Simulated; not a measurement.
**Charge state +1 of B_O in SiO2 (P3_121)**

Aim: the structure, spin and electronic states of B_O in SiO2 (P3_121) with charge +1. The model is a cell of 72 host atoms with 1 O taken out and 1 B put in.

Main program and level: unnamed code; plane-wave PAW DFT, r2SCAN; relaxation and single points of a defect supercell at fixed charge in a uniform background.

## Step 1: Starting point

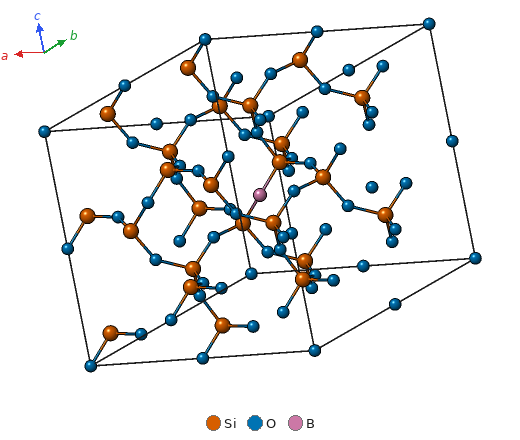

The cell as given, from a free direction (silicon orange, oxygen blue, boron pink). Bonds to atoms that aren't drawn are left out. Some periodic images of atoms are drawn too.

The cell holds 72 atoms: 24 Si, 47 O and 1 B. Its edges and angles: a = 9.842 Å, b = 9.842 Å, c = 10.833 Å, α = 90.0°, β = 90.0°, γ = 120.0°. It derives from SiO2 (space group P3_121). Nearest the centre at fractional (0.293, 0.428, 0.559): B14 at 0.00 Å, Si10 at 1.61 Å, Si30 at 1.62 Å, O16 at 2.62 Å, O34 at 2.62 Å, O9 at 2.62 Å, O35 at 2.64 Å, O4 at 2.65 Å. The cell carries charge +1.

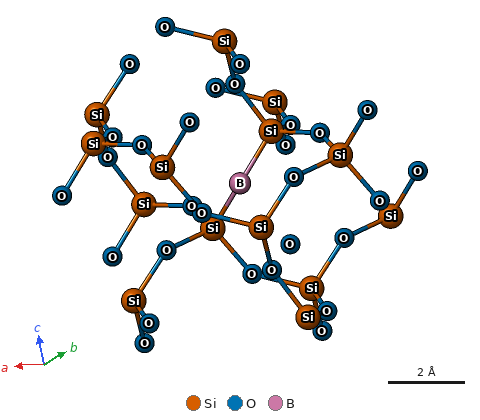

The atoms within 5 Å of the centre. Bonds to atoms that aren't drawn are left out.

Known beforehand: the electronic dielectric constant, (2.49, 2.49, 2.52), and the static one, (4.64, 4.64, 4.86), computed on the host (DFPT, PBEsol, on the r2SCAN cell), and a cell off the functional's own equilibrium shifts the ionic part.

The cell's shortest repeat is 9.8 Å.

The run is spin-polarised, with the moment locked to 2 μB.

## Step 2: Geometry, r2SCAN

Each atom starts 0.05 Å or so off its site in a random direction. Forces are taken at one point at (¼, ¼, ¼). The cell holds 1 electron fewer than the neutral one, with a uniform background that keeps it neutral on the whole. The moment is locked at 2 μB to get this spin state; other moments, where tried, are runs of their own.

File qp1_M2.relax/input.yaml:

```yaml
crystal:
  lattice:
    - [9.84220413, 0.0, 0.0]
    - [-4.92110207, 8.52359881, 0.0]
    - [0.0, 0.0, 10.83306953]
  atoms:
    - { symbol: Si, position: [0.26551436, 0.26551436, 0.0] }
    - { symbol: Si, position: [0.0, 0.23448564, 0.33333333] }
    - { symbol: Si, position: [0.23448564, 0.0, 0.16666667] }
    - { symbol: O, position: [0.13451903, 0.2066065, 0.39229212] }
    - { symbol: O, position: [0.2933935, 0.42791253, 0.05895878] }
    - { symbol: O, position: [0.07208747, 0.36548097, 0.22562545] }
    - { symbol: O, position: [0.2066065, 0.13451903, 0.10770788] }
    - { symbol: O, position: [0.36548097, 0.07208747, 0.27437455] }
    - { symbol: O, position: [0.42791253, 0.2933935, 0.44104122] }
    - { symbol: Si, position: [0.26551436, 0.26551436, 0.5] }
    - { symbol: Si, position: [0.0, 0.23448564, 0.83333333] }
    - { symbol: Si, position: [0.23448564, 0.0, 0.66666667] }
    - { symbol: O, position: [0.13451903, 0.2066065, 0.89229212] }
    - { symbol: B, position: [0.2933935, 0.42791253, 0.55895878] }
    - { symbol: O, position: [0.07208747, 0.36548097, 0.72562545] }
    - { symbol: O, position: [0.2066065, 0.13451903, 0.60770788] }
    - { symbol: O, position: [0.36548097, 0.07208747, 0.77437455] }
    - { symbol: O, position: [0.42791253, 0.2933935, 0.94104122] }
    - { symbol: Si, position: [0.26551436, 0.76551436, 0.0] }
    - { symbol: Si, position: [0.0, 0.73448564, 0.33333333] }
    - { symbol: Si, position: [0.23448564, 0.5, 0.16666667] }
    - { symbol: O, position: [0.13451903, 0.7066065, 0.39229212] }
    - { symbol: O, position: [0.2933935, 0.92791253, 0.05895878] }
    - { symbol: O, position: [0.07208747, 0.86548097, 0.22562545] }
    - { symbol: O, position: [0.2066065, 0.63451903, 0.10770788] }
    - { symbol: O, position: [0.36548097, 0.57208747, 0.27437455] }
    - { symbol: O, position: [0.42791253, 0.7933935, 0.44104122] }
    - { symbol: Si, position: [0.26551436, 0.76551436, 0.5] }
    - { symbol: Si, position: [0.0, 0.73448564, 0.83333333] }
    - { symbol: Si, position: [0.23448564, 0.5, 0.66666667] }
    - { symbol: O, position: [0.13451903, 0.7066065, 0.89229212] }
    - { symbol: O, position: [0.2933935, 0.92791253, 0.55895878] }
    - { symbol: O, position: [0.07208747, 0.86548097, 0.72562545] }
    - { symbol: O, position: [0.2066065, 0.63451903, 0.60770788] }
    - { symbol: O, position: [0.36548097, 0.57208747, 0.77437455] }
    - { symbol: O, position: [0.42791253, 0.7933935, 0.94104122] }
    - { symbol: Si, position: [0.76551436, 0.26551436, 0.0] }
    - { symbol: Si, position: [0.5, 0.23448564, 0.33333333] }
    - { symbol: Si, position: [0.73448564, 0.0, 0.16666667] }
    - { symbol: O, position: [0.63451903, 0.2066065, 0.39229212] }
    - { symbol: O, position: [0.7933935, 0.42791253, 0.05895878] }
    - { symbol: O, position: [0.57208747, 0.36548097, 0.22562545] }
    - { symbol: O, position: [0.7066065, 0.13451903, 0.10770788] }
    - { symbol: O, position: [0.86548097, 0.07208747, 0.27437455] }
    - { symbol: O, position: [0.92791253, 0.2933935, 0.44104122] }
    - { symbol: Si, position: [0.76551436, 0.26551436, 0.5] }
    - { symbol: Si, position: [0.5, 0.23448564, 0.83333333] }
    - { symbol: Si, position: [0.73448564, 0.0, 0.66666667] }
    - { symbol: O, position: [0.63451903, 0.2066065, 0.89229212] }
    - { symbol: O, position: [0.7933935, 0.42791253, 0.55895878] }
    - { symbol: O, position: [0.57208747, 0.36548097, 0.72562545] }
    - { symbol: O, position: [0.7066065, 0.13451903, 0.60770788] }
    - { symbol: O, position: [0.86548097, 0.07208747, 0.77437455] }
    - { symbol: O, position: [0.92791253, 0.2933935, 0.94104122] }
    - { symbol: Si, position: [0.76551436, 0.76551436, 0.0] }
    - { symbol: Si, position: [0.5, 0.73448564, 0.33333333] }
    - { symbol: Si, position: [0.73448564, 0.5, 0.16666667] }
    - { symbol: O, position: [0.63451903, 0.7066065, 0.39229212] }
    - { symbol: O, position: [0.7933935, 0.92791253, 0.05895878] }
    - { symbol: O, position: [0.57208747, 0.86548097, 0.22562545] }
    - { symbol: O, position: [0.7066065, 0.63451903, 0.10770788] }
    - { symbol: O, position: [0.86548097, 0.57208747, 0.27437455] }
    - { symbol: O, position: [0.92791253, 0.7933935, 0.44104122] }
    - { symbol: Si, position: [0.76551436, 0.76551436, 0.5] }
    - { symbol: Si, position: [0.5, 0.73448564, 0.83333333] }
    - { symbol: Si, position: [0.73448564, 0.5, 0.66666667] }
    - { symbol: O, position: [0.63451903, 0.7066065, 0.89229212] }
    - { symbol: O, position: [0.7933935, 0.92791253, 0.55895878] }
    - { symbol: O, position: [0.57208747, 0.86548097, 0.72562545] }
    - { symbol: O, position: [0.7066065, 0.63451903, 0.60770788] }
    - { symbol: O, position: [0.86548097, 0.57208747, 0.77437455] }
    - { symbol: O, position: [0.92791253, 0.7933935, 0.94104122] }
  host:
    repeats: [2, 2, 2]
    atoms:
      - { symbol: Si, position: [0.53102872, 0.53102872, 0.0] }
      - { symbol: Si, position: [0.0, 0.46897128, 0.66666667] }
      # ... 7 more atoms of the perfect host
total_charge: 1
basis:
  ecutwfc: 500
  xc_grid: 2
hamiltonian:
  xc: r2scan
  pseudopotentials: { kind: paw, paw: { folder: soft_1 } }
kpoints:
  mp_grid: { grid: [1, 1, 1], shift: [0.25, 0.25, 0.25] }
magnetization:
  spin_polarized: true
  initial_magnetization: 2
  spin_locking: { lock_magnetization: hard }
scf:
  occupations: { method: fixed }
  max_iter: 100
output:
  forces: true
  charged_corrections:
    epsilon: [2.49, 2.49, 2.52]
    static_epsilon: [4.64, 4.64, 4.86]
    defect_position: [0.293394, 0.427913, 0.558959]
relax:
  f_tol: 0.02
  max_steps: 80
  random_displacement: { amplitude: 0.05, seed: 6925 }
checkpoint:
  write: "../qp1_M2.relax.run"
  compress: false
  write_wavefunctions: true
  write_every: 100000
```

Started as:

```
$ dft run input.yaml --threads 4 --pin off --max-ram 15073MiB --backend cpu --events-out ev --progress --plain --runs-dir out
```

Numbers of over 12 decimals in the logs are rounded to 6 here.

Log:

```text
[... repeated set-up lines and file paths are left out, and long positions are rounded to six places ...]
Warning: This run holds its total moment fixed (magnetization.spin_locking.lock_magnetization: hard) and mixes its density by anderson or broyden (scf.mixing.algorithm, typed or taken by auto). [...]
Engine: dft, aarch64-unknown-linux-gnu
Pseudopotentials: kind: paw
Pseudopotential: Si, paw, valence charge 4, recommended cutoff 500 eV (meta_gga), soft_1/Si.paw
Pseudopotential: O, paw, valence charge 6, recommended cutoff 500 eV (meta_gga), soft_1/O.paw
Pseudopotential: B, paw, valence charge 3, recommended cutoff 500 eV (meta_gga), soft_1/B.paw
Functional definition: r2SCAN
  parameter k0 = 0.174
  parameter k1 = 0.065
  parameter a1 = 4.9479
  exchange = r2scan_x(k0 = k0, k1 = k1, a1 = a1)
  correlation = r2scan_c
Crystal: 72 atoms, lattice volume = 908.797 Å³
Basis set: ecut = 500 eV, 23025 PW (Γ), exchange–correlation on 144×144×160 points (8 copies of the dense FFT grid, shifted against one another)
Bands: 263, of which v1, the nominal top of the filled ones, is band 190 counted from 1 (189 counted from 0)
Symmetry: 1 space group operations
k-points: 1
Non-local potential: Si, projectors of the file, l = 0: 2, l = 1: 2, l = 2: 1
Non-local potential: O, projectors of the file, l = 0: 2, l = 1: 2, l = 2: 1
Non-local potential: B, projectors of the file, l = 0: 2, l = 1: 2, l = 2: 1
PAW form: soft (Blöchl's): semilocal exchange-correlation on the pseudo side does not see the compensation charge
PAW frozen core: Si, regenerated for the run's functional (the file was generated under x = pbe(κ = 0.804, μ = 0.219515), c = pbe(β = 0.066725))
PAW frozen core: O, regenerated for the run's functional (the file was generated under x = pbe(κ = 0.804, μ = 0.219515), c = pbe(β = 0.066725))
PAW frozen core: B, regenerated for the run's functional (the file was generated under x = pbe(κ = 0.804, μ = 0.219515), c = pbe(β = 0.066725))
PAW one-centre angular grid: Si, 302 points (default); XC on 160 Gauss nodes
PAW one-centre angular grid: O, 302 points (default); XC on 160 Gauss nodes
PAW one-centre angular grid: B, 302 points (default); XC on 223 of its mesh's 2233 points in the sphere
Initial density: superposition of atomic densities (chi_scale 0.1, normalization cell, long waves kept (reshape's long-wave potential 0.42 eV rms))
Starting moments: Σ|m| = 2 μB on 72 of 72 sites
Initial wavefunctions: pseudopotential atomic-orbital guess
Functional: x = r2scan, c = r2scan; τ floored in thin density (d = 2e-4 eV/Å³)
SCF iter   1: F=—  HF=-42332.349128 eV  |F-HF|=—  |Δ(HF+E_count)|=         —  Δρ=6.67e-2 (↑6.67e-2 ↓6.65e-2)  dr2=1.51e2  dr2_τ=4.08e0  dr2_m=3.93e-1  M=2.000 μB ∫|m|=2.056 μB  β_m=1.20  ethr=3.10e-3  ⟨swp⟩=5.0  Hψ=1746  notcnv=0  defer=134
preconditioner: auto → Resta (q_TF=auto, 2.359 Å⁻¹)  ε∞=2.6  [insulator: Δε(μ)=0.018 eV  Ē_g=19.101 eV  n_scr=212 (ndim 8)  ℏωp=24.0 eV  f_vac=0.003  ε∞_Penn≈2.6]
spin=Collinear: Resta preconditioning applied to the charge; magnetization (m = ρ↑ − ρ↓) channel mixes plain (no charge-response kernel on spin).
SCF iter   2: F=—  HF=-42302.653703 eV  |F-HF|=—  |Δ(HF+E_count)|=    2.97e1  Δρ=3.41e-2 (↑3.34e-2 ↓3.41e-2)  dr2=4.04e1  dr2_τ=4.41e-1  dr2_m=2.44e-1  M=2.000 μB ∫|m|=2.299 μB  β_m=1.20  ethr=3.10e-3  ⟨swp⟩=3.0  Hψ=934  notcnv=0  defer=142  κ⁻¹=1.0e0(r=1)
SCF iter   3: F=—  HF=-42298.602916 eV  |F-HF|=—  |Δ(HF+E_count)|=    4.05e0  Δρ=1.80e-2 (↑1.72e-2 ↓1.80e-2)  dr2=6.22e0  dr2_τ=1.14e-1  dr2_m=2.46e-1  M=2.000 μB ∫|m|=2.488 μB  β_m=1.20  ethr=3.10e-3  ⟨swp⟩=3.5  Hψ=781  notcnv=0  defer=142  κ⁻¹=1.1e-1(r=2)
SCF iter   4: F=—  HF=-42299.327361 eV  |F-HF|=—  |Δ(HF+E_count)|=   7.24e-1  Δρ=1.22e-2 (↑1.17e-2 ↓1.22e-2)  dr2=2.71e0  dr2_τ=5.47e-2  dr2_m=1.12e-1  M=2.000 μB ∫|m|=2.356 μB  β_m=1.20  ethr=1.64e-3  ⟨swp⟩=3.0  Hψ=698  notcnv=0  defer=142  κ⁻¹=3.9e-2(r=3)
SCF iter   5: F=—  HF=-42299.499977 eV  |F-HF|=—  |Δ(HF+E_count)|=   1.73e-1  Δρ=8.42e-3 (↑8.42e-3 ↓8.12e-3)  dr2=1.50e0  dr2_τ=2.42e-2  dr2_m=9.74e-3  M=2.000 μB ∫|m|=2.203 μB  β_m=1.20  ethr=7.13e-4  ⟨swp⟩=3.0  Hψ=542  notcnv=0  defer=142  κ⁻¹=5.4e-3(r=4)
SCF iter   6: F=—  HF=-42299.910755 eV  |F-HF|=—  |Δ(HF+E_count)|=   4.11e-1  Δρ=1.22e-2 (↑4.36e-3 ↓1.22e-2)  dr2=3.05e0  dr2_τ=3.67e-2  dr2_m=3.05e-1  M=2.000 μB ∫|m|=2.256 μB  β_m=1.20  ethr=3.96e-4  ⟨swp⟩=3.5  Hψ=759  notcnv=0  defer=142  κ⁻¹=3.6e-3(r=5)
SCF iter   7: F=—  HF=-42299.851903 eV  |F-HF|=—  |Δ(HF+E_count)|=   5.89e-2  Δρ=9.85e-3 (↑4.27e-3 ↓9.85e-3)  dr2=2.32e0  dr2_τ=2.33e-2  dr2_m=1.72e-1  M=2.000 μB ∫|m|=2.232 μB  β_m=1.20  ethr=3.96e-4  ⟨swp⟩=2.0  Hψ=545  notcnv=0  defer=142  κ⁻¹=3.7e-4(r=6)
SCF iter   8: F=—  HF=-42299.884954 eV  |F-HF|=—  |Δ(HF+E_count)|=   3.31e-2  Δρ=5.84e-3 (↑3.89e-3 ↓5.84e-3)  dr2=8.41e-1  dr2_τ=1.13e-2  dr2_m=6.73e-2  M=2.000 μB ∫|m|=2.218 μB  β_m=1.20  ethr=3.96e-4  ⟨swp⟩=3.0  Hψ=660  notcnv=0  defer=142  κ⁻¹=2.5e-4(r=7)
SCF iter   9: F=—  HF=-42299.851045 eV  |F-HF|=—  |Δ(HF+E_count)|=   3.39e-2  Δρ=4.04e-3 (↑3.31e-3 ↓4.04e-3)  dr2=4.13e-1  dr2_τ=9.76e-3  dr2_m=2.96e-2  M=2.000 μB ∫|m|=2.186 μB  β_m=1.20  ethr=2.21e-4  ⟨swp⟩=3.0  Hψ=835  notcnv=0  defer=142  κ⁻¹=2.4e-4(r=8)
[...]
relax step  13: F+E_penalty+E_count = -42307.64624023 eV  Δ(F+E_penalty+E_count) = -8.083e-4 eV  max|allowed force component| = 1.157e-2 eV/Å  Δτ_max = 0.0072 Å  (10 SCF iters, accepted)
NSCF: frozen V_eff on 1 k-points
the band table was solved once a step of the walk had ended and its energy, with any forces and stress, was formed, with the checks that follow a solve (2917 applications of the Hamiltonian). They found nothing against the state; [...]
iter 1 solved again at ethr=2.40e-12 eV; its pass at ethr=3.10e-3 eV (dr2=9.13e-9 eV) is discarded
SCF iter   1: F=—  HF=-42307.646240 eV  |F-HF|=—  |Δ(HF+E_count)|=         —  Δρ=6.70e-7 (↑6.70e-7 ↓5.82e-7)  dr2=9.12e-9  dr2_τ=1.68e-10  dr2_m=2.07e-10  M=2.000 μB ∫|m|=2.093 μB  β_m=1.20  ethr=2.40e-12  ⟨swp⟩=2.5  Hψ=1845  notcnv=0
SCF iter   2: F=-42307.646240 eV  HF=-42307.646240 eV  |F-HF|=4.58e-9  |Δ(HF+E_count)|=   3.62e-9  Δρ=5.14e-7 (↑5.14e-7 ↓4.54e-7)  dr2=6.08e-9  dr2_τ=8.43e-11  dr2_m=4.58e-11  M=2.000 μB ∫|m|=2.093 μB  ethr=2.40e-12  ⟨swp⟩=2.5  Hψ=915  notcnv=0
SCF 14 converged in 2 iterations: F = -42307.646240 eV  dr2 = 6.08e-9
NSCF: frozen V_eff on 1 k-points
the band table was solved once a step of the walk had ended and its energy, with any forces and stress, was formed, with the checks that follow a solve (1851 applications of the Hamiltonian). They found nothing against the state; [...]
SCF converged after 2 iterations
Stability not checked: this state was not tested for a lower state beside it, because the mixer in use, unlike msr1, does not test its closes by its own steps (another_mixer; see scf.mixing.algorithm and scf.lower_state_search)
Magnetization: 2.0000 μB (191.0000 up, 189.0000 down)
Absolute magnetization: 2.0964 μB (∫|ρ↑−ρ↓|, with the PAW one-centre terms)
Spin contamination: 0.0067 ħ² per cell (⟨S²⟩ above its minimum at these occupations)
Per-site moments (μB) at R_I (Å): [(1.1872994417994215e-6, 0.665309), (2.0765505485484835e-5, 0.662457), (3.2933232601141816e-5, 0.664442), [... 69 left out ...]
Free energy (F): -42307.646240 eV
Harris-Foulkes:  -42307.646240 eV  (|F-HF|=4.58e-9)
Internal energy: -42307.646240 eV  (E = F + TS)
E sigma→0 (E₀):  -42307.646240 eV
Fermi energy:    3.393416 (↑ 3.393416, ↓ 2.057500) eV
--- Per-component energies (eV) ---
  E_band       = -1892.873935
  E_kinetic    = 9253.283696
  E_local      = -23118.268644  (includes V_loc(G=0)·N_el)
  E_nonlocal   = 2947.577567
  E_hartree    = 8504.662704
  E_xc         = -4669.659634
  E_vxc        = -6143.977116  (∫ρ·V_xc dr)
  E_paw        = -20316.356731  (= ΣΔE_a)
  E_vpaw       = -2224.175871  (= ΣTr[D̂ρ^β])
  E_aug_tail   = 0.013353  (compensation charges beyond the density's cutoff)
  E_vtau       = 383.347854  (kinetic-family band-sum trace: ∫τ·v_τ [+ j·A + Jᵃ·Aᵃ] dr)
  E_ewald      = -14905.544483
  E_core_change = -3.354069  (= ΣΔE_core)
  E_smearing   = -0.000000  (= −TS)
  E_closure    = 0.000000  (closes the sum)
  E_deformation_potential = 11.891312  (in the stress; not in F)
  Σ components = -42307.646240   (vs F -42307.646240, Δ=0.00e0)
--- Forces (eV/Å), atoms counted from 1 ---
  atom   1  Si    -0.00202602     0.00260334    -0.00280045
  atom   2  Si     0.00698315    -0.00632707    -0.00865555
  [... 1 atom left out ...]
  atom   4  O     -0.00838173     0.00153698     0.00082134
  [... 4 atoms left out ...]
  atom   9  O      0.00269284     0.00111215    -0.00047072
  atom  10  Si     0.00195400    -0.00303747     0.01154398
  [... 3 atoms left out ...]
  atom  14  B      0.00468206     0.00633020     0.00304767
  atom  15  O      0.00146735     0.00173422    -0.00723543
  atom  16  O      0.00189885    -0.00749712    -0.00265639
  [... 9 atoms left out ...]
  atom  26  O     -0.00089084     0.00351881    -0.00178290
  [... 3 atoms left out ...]
  atom  30  Si     0.00036254     0.00521263     0.00667678
  [... 3 atoms left out ...]
  atom  34  O      0.00344149    -0.00724097    -0.00551141
  atom  35  O      0.00042974    -0.00266214    -0.00887936
  [... 37 atoms left out ...]
  max |Σ_I F_I| component: 1.17e-3 eV/Å
--- Charged-cell corrections in eV (Makov–Payne, q = +1.000 e, ε = [4.640, 4.640, 4.860]) ---
  F (periodic)     = -42307.646240  (uncorrected; the corrections below are reported, never added to it)
  E_corr1          = +0.447975  (monopole, q²α_M/2ε̄L, of the cell on which ε is isotropic)
  F Makov-Payne    = -42307.198266  (F + E_corr1; no measured alignment; for a localised charge, not one spread in a band: unchecked)
  no potential alignment in this run, which stands beside a crystal: run the host's input off dft write-host-input, and read the two finished runs by dft place-levels (neither reads a slab, a wire or a sheet, whose cell leaves a vacuum)
--- Band table (eV) ---
  k-point 0 ↑: bands = ["-18.2143", "-18.0770", "-17.9802", "-17.9322", [... 255 left out ...] "14.8545", "14.9369", "14.9700", "15.0196"]
  k-point 0 ↓: bands = ["-18.1630", "-18.0238", "-17.9595", "-17.9129", [... 255 left out ...] "14.9001", "14.9802", "15.0285", "15.0539"]
--- Relaxed structure (13 steps of the walk, 10 accepted, 0 SCFs on fresh bases) ---
  F+E_penalty+E_count = -42307.64624023 eV   max|allowed force component| = 1.157e-2 eV/Å
  atoms:
    - { symbol: Si, position: [0.267375, 0.269979, 0.002648] }
    - { symbol: Si, position: [-0.001725, 0.236372, 0.332091] }
    [... 1 atom left out ...]
    - { symbol: O, position: [0.136554, 0.209983, 0.389756] }
    [... 4 atoms left out ...]
    - { symbol: O, position: [0.423143, 0.259697, 0.440818] }
    - { symbol: Si, position: [0.265023, 0.245375, 0.493568] }
    [... 3 atoms left out ...]
    - { symbol: B, position: [0.357671, 0.477898, 0.543068] }
    - { symbol: O, position: [0.068363, 0.361214, 0.724044] }
    - { symbol: O, position: [0.199647, 0.131863, 0.611087] }
    [... 9 atoms left out ...]
    - { symbol: O, position: [0.361478, 0.575087, 0.279053] }
    [... 3 atoms left out ...]
    - { symbol: Si, position: [0.226530, 0.509603, 0.678668] }
    [... 3 atoms left out ...]
    - { symbol: O, position: [0.198681, 0.634402, 0.604973] }
    - { symbol: O, position: [0.359814, 0.574618, 0.782862] }
    [... 37 atoms left out ...]
```

Wall time 11 min (4 threads of Arm Neoverse V1, shared host); peak memory 3.6 GiB; 45 min of CPU time.

(Continued in part 2 of 2.)

[Logs are printed without paths, hosts, clocks, repeated set-up lines and the standing remarks that a program may print on its own settings, such as how far it seeks lower states.]

[Hosts, paths, dates, database ids (printed as entryN), source tags and the programs' standing remarks are cut or masked in the printed files.]

[A defect's name tells the site on which it was built; relaxed atoms can leave that site.]

[For some hosts the program warned that the k-mesh of the response run may be too coarse for force constants and the static dielectric constant; such warnings are not shown here.]
